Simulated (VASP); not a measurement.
## A VASP study of NbCrP (r2SCAN): structure first, properties next

Aim: relax NbCrP with r2SCAN, compute its properties on that cell and hold them against experiment. The steps: relaxing cell and atoms (r2SCAN), second relaxation, single point with fields (r2SCAN), band structure (r2SCAN), density of states (r2SCAN) and field gradients at the nuclei (r2SCAN). The start is a computed cell from the Materials Project.

Method: r2SCAN, spin-polarised from a ferromagnetic start; plane waves and PAW (Nb_sv, Cr_pv, P), in VASP 6.6.1.

**Measured values to reproduce.**

For NbCrP, orthorhombic TiNiSi-type (Sn-flux grown twinned crystal, 300 K), “First-order phase transition to a nonmagnetic ground state in nonsymmorphic NbCrP” (2020, arxiv:2011.03229) gives, by single-crystal x-ray diffraction: lattice constant a (a, Pnma setting) 6.2275 ± 0.0006 Å [twinned Sn-flux crystal, refined composition NbCr0.995P; room temperature]; lattice constant b (b, Pnma setting) 3.5255 ± 0.0003 Å [twinned Sn-flux crystal, refined composition NbCr0.995P; room temperature]; lattice constant c (c, Pnma setting) 7.3775 ± 0.0006 Å [twinned Sn-flux crystal, refined composition NbCr0.995P; room temperature].

This is a report of a sequence of runs, with most program output left out.

## 1. The structure

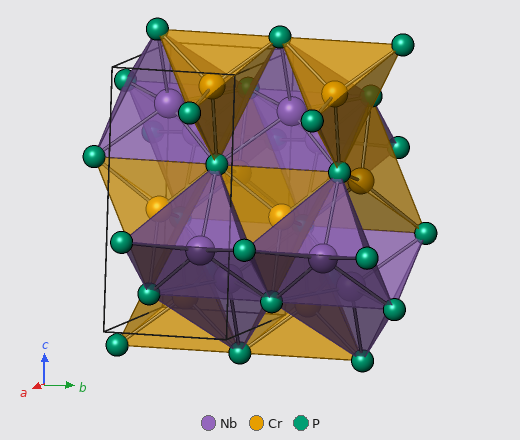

The cell as given, slightly off an axis (niobium purple, chromium orange, phosphorus teal). 1×2×1 cells are drawn. Some periodic images of atoms are drawn too.

Structure file:

```cif
data_structure
_symmetry_space_group_name_H-M 'Pnma'
_symmetry_Int_Tables_number 62
_cell_length_a 6.2885
_cell_length_b 3.5361
_cell_length_c 7.4214
_cell_angle_alpha 90.000
_cell_angle_beta 90.000
_cell_angle_gamma 90.000
_cell_volume 165.03
loop_
_atom_site_label
_atom_site_type_symbol
_atom_site_symmetry_multiplicity
_atom_site_Wyckoff_symbol
_atom_site_fract_x
_atom_site_fract_y
_atom_site_fract_z
_atom_site_occupancy
Nb1 Nb 4 c 0.53006 0.25000 0.82671 1
Cr1 Cr 4 c 0.35702 0.75000 0.56221 1
P1 P 4 c 0.26991 0.25000 0.37058 1
```

## 2. Relaxing cell and atoms (r2SCAN)

The start need not lie at this functional's minimum. ISIF = 3 frees volume, shape and positions, and EDIFFG sets the threshold on forces and stress at which the search stops. r2SCAN adds the kinetic-energy density, costs more than a GGA and is run with LASPH.

INCAR

```
SYSTEM = NbCrP
PREC = Accurate
ENCUT = 400
EDIFF = 1E-06
NELM = 100
ISMEAR = 0
SIGMA = 0.05
LREAL = .FALSE.
ALGO = Normal
METAGGA = R2SCAN
LASPH = .TRUE.
NBANDS = 87
ISPIN = 2
MAGMOM = 0 0 0 0 3 3 3 3 0 0 0 0
LMAXMIX = 4
LORBIT = 11
LWAVE = .FALSE.
LCHARG = .FALSE.
KPAR = 8
IBRION = 2
NSW = 60
ISIF = 3
EDIFFG = -0.01
```

POSCAR

```
NbCrP
1.0
    6.2884547106      0.0000000000      0.0000000000
    0.0000000000      3.5360822200      0.0000000000
    0.0000000000      0.0000000000      7.4213666007
Nb Cr P
4 4 4
Direct
    0.5300557600      0.2500000000      0.8267057800
    0.0300557600      0.2500000000      0.6732942200
    0.9699442400      0.7500000000      0.3267057700
    0.4699442400      0.7500000000      0.1732942300
    0.3570215600      0.7500000000      0.5622066200
    0.1429784400      0.2500000000      0.0622066200
    0.8570215600      0.7500000000      0.9377933800
    0.6429784400      0.2500000000      0.4377933800
    0.2699073200      0.2500000000      0.3705804100
    0.7699073200      0.2500000000      0.1294195900
    0.7300926800      0.7500000000      0.6294195900
    0.2300926800      0.7500000000      0.8705804100
```

KPOINTS

```
Automatic mesh
0
Gamma
4 6 3
0 0 0
```

The projector-augmented-wave data sets are Nb_sv, Cr_pv and P (PBE family, release 64).

Started as:

```console
$ mpirun -np 8 vasp_std
```

It took 19 min on 8 MPI ranks of AMD EPYC 7R43, shared host; peak memory 4 GiB.

The magnetic state follows from one typed start and may not be the lowest. The k-mesh is coarse for a metal. The PAW data sets were made with PBE, which is usual practice but a small mismatch for other functionals. The run keeps the 8 symmetry operations of its start, so it cannot find a distortion of lower symmetry.

The steps of the relaxation:

| step | energy less that of the first step (eV) | largest force (eV/Å) | pressure (GPa) | volume (Å³) |
| --- | --- | --- | --- | --- |
| 1 | 0.0000 | 0.0893 | -2.20 | 165.03 |
| 2 | 0.0184 | 0.0535 | 3.78 | 160.56 |
| 3 | -0.0129 | 0.0520 | 0.05 | 163.25 |
| 4 | -0.0134 | 0.0182 | 0.03 | 163.29 |
| 5 | -0.0134 | 0.0203 | -0.05 | 163.30 |
| 6 | -0.0134 | 0.0199 | 0.02 | 163.30 |
| 7 | -0.0135 | 0.0154 | -0.02 | 163.35 |
| 8 | -0.0135 | 0.0129 | -0.08 | 163.40 |
| 9 | -0.0136 | 0.0037 | 0.06 | 163.26 |

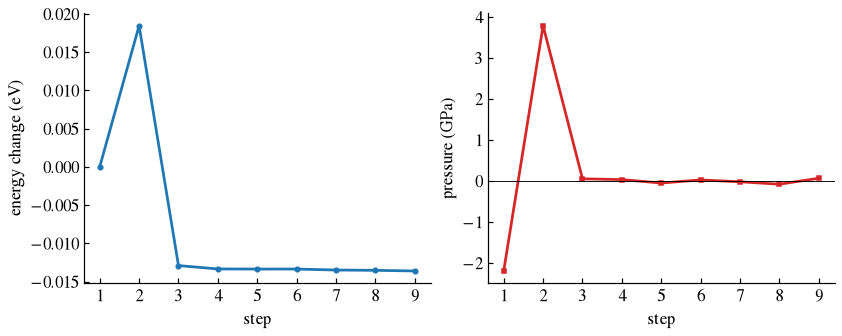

Energy and pressure along the relaxation.

| conventional cell, symmetrised | before | after | change |
| --- | --- | --- | --- |
| a (Å) | 6.288 | 6.266 | -0.4 % |
| b (Å) | 3.536 | 3.522 | -0.4 % |
| c (Å) | 7.421 | 7.397 | -0.3 % |
| volume (Å³/atom) | 13.75 | 13.61 | -1.1 % |

The relaxed structure:

```xyz
12
Lattice="6.2658 0.0000 0.0000 0.0000 3.5224 0.0000 0.0000 0.0000 7.3974" Properties=species:S:1:pos:R:3 pbc="T T T"
Nb    3.3255    0.8806    6.1170
Nb    0.1927    0.8806    4.9791
Nb    6.0731    2.6418    2.4183
Nb    2.9402    2.6418    1.2804
Cr    2.2370    2.6418    4.1606
Cr    0.8959    0.8806    0.4619
Cr    5.3698    2.6418    6.9355
Cr    4.0288    0.8806    3.2368
P     1.6845    0.8806    2.7406
P     4.8174    0.8806    0.9581
P     4.5813    2.6418    4.6568
P     1.4484    2.6418    6.4393
```

This step gave:

```yaml
electrons: 120
bands: 87
irreducible_k_points: 24
symmetry_operations: 8
free_energy_toten: -204.6486 eV
energy_at_zero_smearing: -204.6458 eV
fermi_energy: 12.14 eV
pressure: 0.06217 GPa
moment_of_the_cell_from_the_last_line_of_the_log: 7.604 μB
metallic: yes
scf_cycles_over_all_ionic_steps: 78
```

Spin moment in the PAW sphere by atom:

| atom | spin moment in the PAW sphere (μB) |
| --- | --- |
| Nb1 | -0.09 |
| Nb2 | -0.09 |
| Nb3 | -0.09 |
| Nb4 | -0.09 |
| Cr5 | 1.99 |
| Cr6 | 1.99 |
| Cr7 | 1.99 |
| Cr8 | 1.99 |
| P9 | -0.05 |
| P10 | -0.05 |
| P11 | -0.05 |
| P12 | -0.05 |

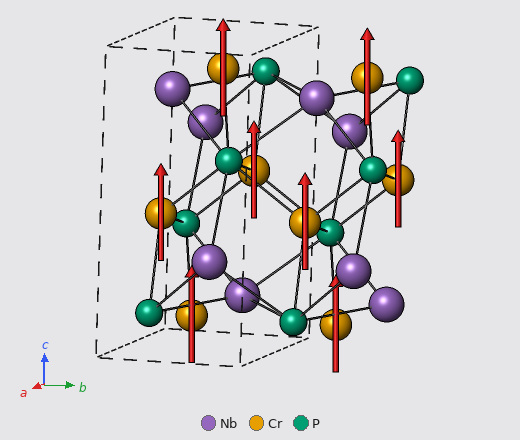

Spin moment in the PAW sphere as arrows, the longest 1.99 μB. Up and down stand for the sign. Arrows give size and sign along the axis of quantisation, drawn up and down the page. 1×2×1 cells are drawn.

It ends with a largest force of 0.004 eV/Å and a pressure of 0.06 GPa.

## 3. Second relaxation

A relaxation keeps the plane waves of the cell it began with, so it is repeated from the new cell, on a basis made for it.

INCAR is that of step 2.

POSCAR

```
NbCrP
1.0
    6.2657720832      0.0000000000      0.0000000000
    0.0000000000      3.5223933373      0.0000000000
    0.0000000000      0.0000000000      7.3974006555
Nb Cr P
4 4 4
Direct
    0.5307473135      0.2500000000      0.8269098916
    0.0307473135      0.2500000000      0.6730901084
    0.9692526865      0.7500000000      0.3269098816
    0.4692526865      0.7500000000      0.1730901184
    0.3570116080      0.7500000000      0.5624390798
    0.1429883920      0.2500000000      0.0624390798
    0.8570116080      0.7500000000      0.9375609202
    0.6429883920      0.2500000000      0.4375609202
    0.2688433390      0.2500000000      0.3704867947
    0.7688433390      0.2500000000      0.1295132053
    0.7311566610      0.7500000000      0.6295132053
    0.2311566610      0.7500000000      0.8704867947
```

KPOINTS is that of step 2.

Started as:

```console
$ mpirun -np 8 vasp_std
```

It took 4.2 min on 8 MPI ranks; peak memory 3.6 GiB; 33 min of CPU time.

Little changed from the start: no atom moved by 0.005 Å and no cell edge by 0.1 %.

Numbers from this step:

- free energy (TOTEN): -204.6417 eV
- energy at zero smearing: -204.6389 eV
- pressure: 0.06101 GPa
- SCF cycles over all ionic steps: 19

It ends with a largest force of 0.004 eV/Å and a pressure of 0.06 GPa. The volume moved by under 0.01 %: the run met its threshold at the first step.

## 4. Single point with fields (r2SCAN)

The relaxed cell gets a fresh self-consistent run, on a basis set for its own volume, to fix the density and to check the remaining stress.

Edit INCAR of step 3 so:

```diff
@@ -17,7 +17,5 @@
 LWAVE = .FALSE.
-LCHARG = .FALSE.
-KPAR = 8
-IBRION = 2
-NSW = 60
-ISIF = 3
-EDIFFG = -0.01
+LCHARG = .TRUE.
+ISIF = 2
+LELF = .TRUE.
+LVHAR = .TRUE.
```

POSCAR is that of step 3.

KPOINTS is that of step 3.

Started as:

```console
$ mpirun -np 8 vasp_std
```

The job ended after 4 min (8 MPI ranks; peak memory 1.2 GiB).

With spin, VASP writes an ELF for each channel.

This step gave:

| Quantity | Value |
| --- | --- |
| SCF cycles | 19 |
| bands | 88 |
| pressure | 0.06301 GPa |

Valence electrons inside each PAW sphere by angular momentum. Sphere charges, by row:

| atom | s (e) | p (e) | d (e) | tot (e) |
| --- | --- | --- | --- | --- |
| Nb1 | 2.151 | 6.028 | 2.466 | 10.64 |
| Nb2 | 2.151 | 6.028 | 2.466 | 10.64 |
| Nb3 | 2.151 | 6.028 | 2.466 | 10.64 |
| Nb4 | 2.151 | 6.028 | 2.466 | 10.64 |
| Cr5 | 0.451 | 6.377 | 4.322 | 11.15 |
| Cr6 | 0.451 | 6.377 | 4.322 | 11.15 |
| Cr7 | 0.451 | 6.377 | 4.322 | 11.15 |
| Cr8 | 0.451 | 6.377 | 4.322 | 11.15 |
| P9 | 0.986 | 1.551 | 0 | 2.537 |
| P10 | 0.986 | 1.551 | 0 | 2.537 |
| P11 | 0.986 | 1.551 | 0 | 2.537 |
| P12 | 0.986 | 1.551 | 0 | 2.537 |

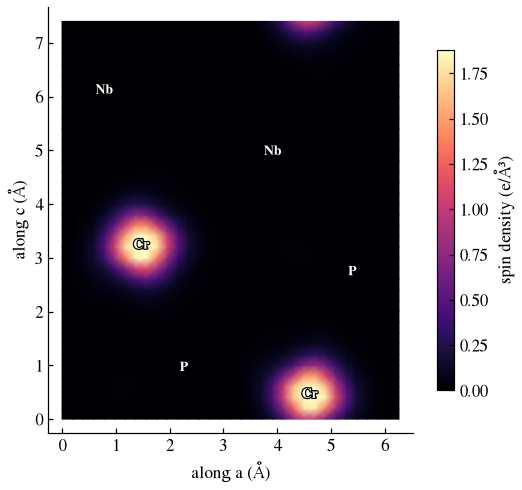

Spin density in the ac plane at fractional y = 0.250, with atoms of Nb and Cr and P within 0.2 Å of it. The map starts off the cell's origin, so that atoms lie inside it.

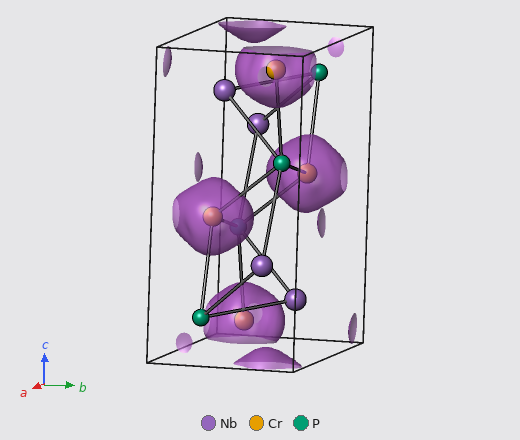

Surface of spin density = 0.14 e/Å³, which holds about 70 % of the integral of its size.

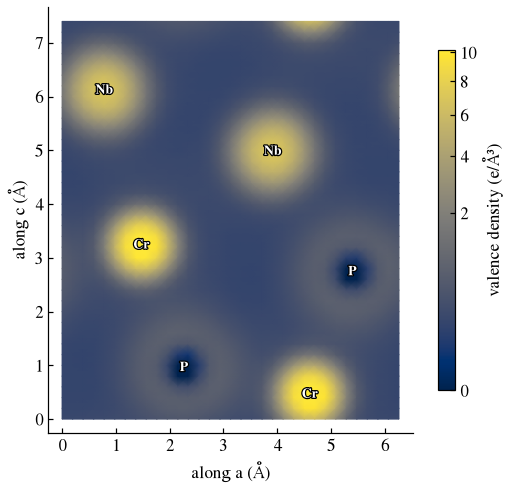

Valence density in the ac plane at fractional y = 0.250, with atoms of Nb and Cr and P within 0.2 Å of it. It is the smooth field of the valence electrons, not physical close to the nuclei. The map starts off the cell's origin, so that atoms lie inside it. The colour scale is stretched toward low values.

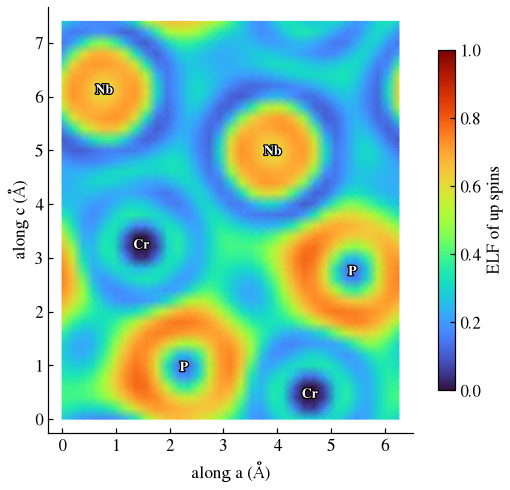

ELF of up spins in the ac plane at fractional y = 0.250, with atoms of Nb and Cr and P within 0.2 Å of it. It is the smooth field of the valence electrons, not physical close to the nuclei. The map starts off the cell's origin, so that atoms lie inside it.

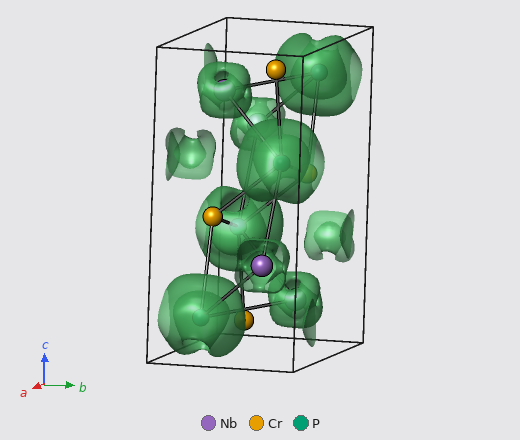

Surface of ELF of up spins = 0.7.

In this run the pressure is 0.06 GPa, small enough to go on.

## 5. Band structure (r2SCAN)

The mesh alone shows little of the dispersion and can miss band extrema, so KPOINTS_OPT adds a path through the symmetry points after the self-consistent cycle.

INCAR

```
SYSTEM = NbCrP
PREC = Accurate
ENCUT = 400
EDIFF = 1E-06
NELM = 100
ISMEAR = 0
SIGMA = 0.05
LREAL = .FALSE.
ALGO = Normal
METAGGA = R2SCAN
LASPH = .TRUE.
NBANDS = 101
ISPIN = 2
MAGMOM = -0.094 -0.094 -0.094 -0.094 1.986 1.986 1.986 1.986 -0.051 -0.051 -0.051 -0.051
LMAXMIX = 4
LORBIT = 11
LWAVE = .FALSE.
LCHARG = .FALSE.
KPAR = 8
```

POSCAR is that of step 4.

KPOINTS is that of step 4.

KPOINTS_OPT

```
Line mode
12
Line-mode
Reciprocal
  0.00000000   0.00000000   0.00000000 GAMMA
  0.00000000  -0.50000000   0.00000000 X

  0.00000000  -0.50000000   0.00000000 X
 -0.50000000  -0.50000000   0.00000000 S

 -0.50000000  -0.50000000   0.00000000 S
 -0.50000000   0.00000000   0.00000000 Y

 -0.50000000   0.00000000   0.00000000 Y
  0.00000000   0.00000000   0.00000000 GAMMA

  0.00000000   0.00000000   0.00000000 GAMMA
  0.00000000   0.00000000  -0.50000000 Z

  0.00000000   0.00000000  -0.50000000 Z
  0.00000000  -0.50000000  -0.50000000 U

  0.00000000  -0.50000000  -0.50000000 U
 -0.50000000  -0.50000000  -0.50000000 R

 -0.50000000  -0.50000000  -0.50000000 R
 -0.50000000   0.00000000  -0.50000000 T

 -0.50000000   0.00000000  -0.50000000 T
  0.00000000   0.00000000  -0.50000000 Z

 -0.50000000   0.00000000   0.00000000 Y
 -0.50000000   0.00000000  -0.50000000 T

  0.00000000  -0.50000000  -0.50000000 U
  0.00000000  -0.50000000   0.00000000 X

 -0.50000000  -0.50000000   0.00000000 S
 -0.50000000  -0.50000000  -0.50000000 R
```

Started as:

```console
$ mpirun -np 8 vasp_std
```

The job ended after 17 min (8 MPI ranks; peak memory 6.4 GiB).

Spin-orbit coupling is off here; it would split degenerate levels.

This step gave:

```
SCF cycles : 20
bands      : 101
pressure   : 0.05664 GPa
```

Spin up. The electronic bands at the labelled points (eV, zero at the Fermi level; # counts the bands kept):

| point | #29 | #30 | #31 | #32 | #33 | #34 | #35 | #36 |
| --- | --- | --- | --- | --- | --- | --- | --- | --- |
| Γ | -0.61 | -0.54 | -0.25 | 0.20 | 0.37 | 0.63 | 0.83 | 0.90 |
| X | -0.66 | -0.66 | -0.52 | -0.52 | 0.91 | 0.91 | 1.06 | 1.06 |
| S | -0.48 | -0.48 | -0.48 | -0.48 | 1.34 | 1.34 | 1.34 | 1.34 |
| Y | -0.62 | -0.62 | -0.29 | -0.29 | 0.36 | 0.36 | 0.66 | 0.66 |
| Γ | -0.61 | -0.54 | -0.25 | 0.20 | 0.37 | 0.63 | 0.83 | 0.90 |
| Z | -0.14 | -0.14 | -0.03 | -0.03 | 0.24 | 0.24 | 0.99 | 0.99 |
| U | -0.97 | -0.97 | -0.83 | -0.83 | 0.86 | 0.86 | 1.04 | 1.04 |
| R | -0.48 | -0.48 | -0.48 | -0.48 | 0.99 | 0.99 | 0.99 | 0.99 |
| T | -0.29 | -0.29 | -0.13 | -0.13 | 0.14 | 0.14 | 1.05 | 1.05 |
| Z | -0.14 | -0.14 | -0.03 | -0.03 | 0.24 | 0.24 | 0.99 | 0.99 |
| jump to Y | -0.62 | -0.62 | -0.29 | -0.29 | 0.36 | 0.36 | 0.66 | 0.66 |
| T | -0.29 | -0.29 | -0.13 | -0.13 | 0.14 | 0.14 | 1.05 | 1.05 |
| jump to U | -0.97 | -0.97 | -0.83 | -0.83 | 0.86 | 0.86 | 1.04 | 1.04 |
| X | -0.66 | -0.66 | -0.52 | -0.52 | 0.91 | 0.91 | 1.06 | 1.06 |
| jump to S | -0.48 | -0.48 | -0.48 | -0.48 | 1.34 | 1.34 | 1.34 | 1.34 |
| R | -0.48 | -0.48 | -0.48 | -0.48 | 0.99 | 0.99 | 0.99 | 0.99 |

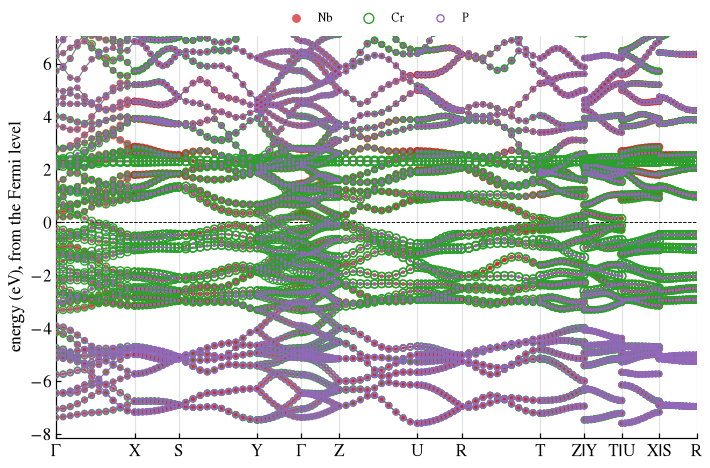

Electronic bands along the path; dots are coloured as in the legend, and their area grows with the weight.

Spin down. Electronic bands along the path, in eV, zero at the Fermi level; # counts the bands kept:

| point | #21 | #22 | #23 | #24 | #25 | #26 | #27 | #28 |
| --- | --- | --- | --- | --- | --- | --- | --- | --- |
| Γ | -1.20 | -0.36 | -0.15 | -0.15 | -0.12 | 0.01 | 0.59 | 0.76 |
| X | -1.35 | -1.35 | -0.68 | -0.68 | 0.72 | 0.72 | 1.02 | 1.02 |
| S | -1.05 | -1.05 | -1.05 | -1.05 | 1.31 | 1.31 | 1.31 | 1.31 |
| Y | -1.20 | -1.20 | -0.35 | -0.35 | 0.47 | 0.47 | 0.47 | 0.47 |
| Γ | -1.20 | -0.36 | -0.15 | -0.15 | -0.12 | 0.01 | 0.59 | 0.76 |
| Z | -1.02 | -1.02 | -0.71 | -0.71 | 0.18 | 0.18 | 0.21 | 0.21 |
| U | -0.51 | -0.51 | -0.36 | -0.36 | -0.18 | -0.18 | 0.40 | 0.40 |
| R | -0.99 | -0.99 | -0.99 | -0.99 | 1.08 | 1.08 | 1.08 | 1.08 |
| T | -1.11 | -1.11 | -0.58 | -0.58 | 0.58 | 0.58 | 0.63 | 0.63 |
| Z | -1.02 | -1.02 | -0.71 | -0.71 | 0.18 | 0.18 | 0.21 | 0.21 |
| jump to Y | -1.20 | -1.20 | -0.35 | -0.35 | 0.47 | 0.47 | 0.47 | 0.47 |
| T | -1.11 | -1.11 | -0.58 | -0.58 | 0.58 | 0.58 | 0.63 | 0.63 |
| jump to U | -0.51 | -0.51 | -0.36 | -0.36 | -0.18 | -0.18 | 0.40 | 0.40 |
| X | -1.35 | -1.35 | -0.68 | -0.68 | 0.72 | 0.72 | 1.02 | 1.02 |
| jump to S | -1.05 | -1.05 | -1.05 | -1.05 | 1.31 | 1.31 | 1.31 | 1.31 |
| R | -0.99 | -0.99 | -0.99 | -0.99 | 1.08 | 1.08 | 1.08 | 1.08 |

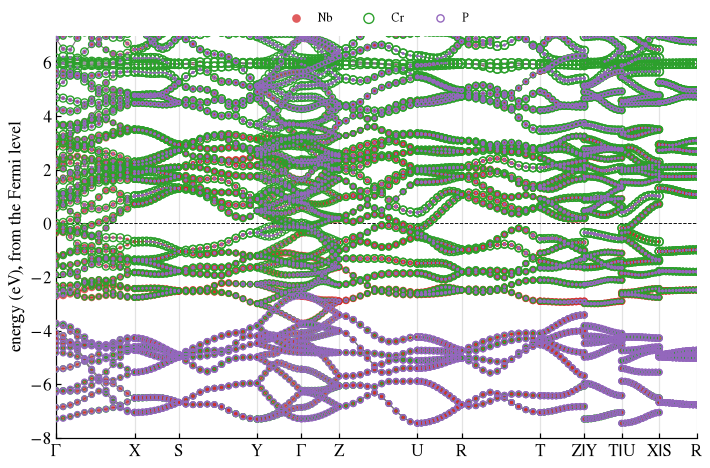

Electronic bands along the path; dots are coloured as in the legend, and their area grows with the weight.

There is no gap at this level.

[end of part 1 of 2]

[Lines on the potential files, build, host, timing and source positions are cut from VASP's logs without a mark.]

[Logs are printed without paths, hosts, clocks, repeated set-up lines and the standing remarks that a program may print on its own settings, such as how far it seeks lower states.]

[Hosts, paths, dates, database ids (printed as entryN), source tags and the programs' standing remarks are cut or masked in the printed files.]

[A measured line is paired with the nearest computed mode of its activity, which favours agreement.]

[In band tables of VASP the shares of atoms and orbitals are scaled to a sum of 1 inside the atoms' spheres.]
